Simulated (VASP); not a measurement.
```
Au
1.0
     4.11700    0.00000    0.00000
     0.00000    4.11700    0.00000
     0.00000    0.00000    4.11700
Au
4
Direct
  0.00000 0.00000 0.00000
  0.50000 0.50000 0.00000
  0.50000 0.00000 0.50000
  0.00000 0.50000 0.50000
```

Space group Fm-3m; computed pressure about −4 GPa in this cell.

The calculation used VASP 6.6.1, Kohn-Sham DFT of a periodic cell, PBEsol, VASP PAW PBE potentials, recommended.

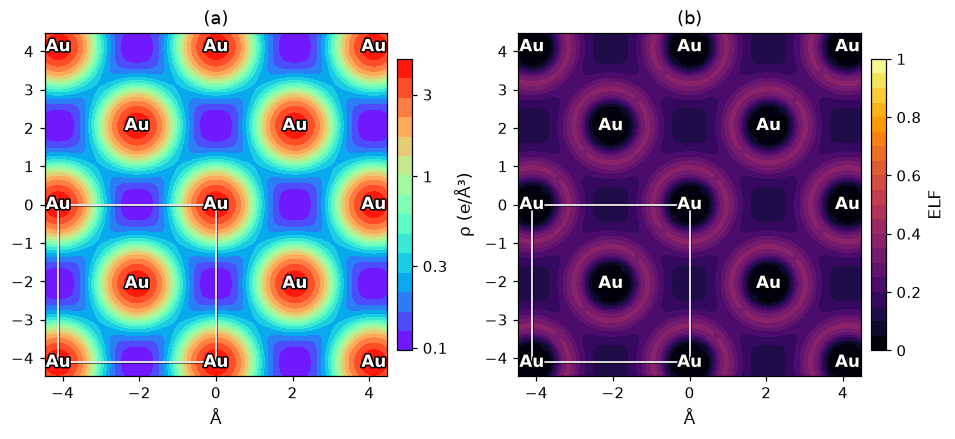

Au. (a) valence pseudo-density; (b) electron localisation function on the (100) plane of the conventional cell.

The density is the valence pseudo-density of a PAW calculation; it isn't the true density close to the nuclei.

### What does the map show?

- The plane passes through Au nuclei.
- Au–Au (2.91 Å): ρ is about 0.27 e/Å³ halfway; the ELF is about 0.20 at the midpoint; no shared electron pair shows on this line.
- Between the atoms the lowest density in this plane is 0.1 e/Å³.

Cost: the PBEsol single point behind this took 9 s (wall time) on one MPI rank of Intel Xeon 6975P-C (Granite Rapids). Command: `mpirun -np 1 vasp_std > vasp.out`. The host was shared, so the time is rough.
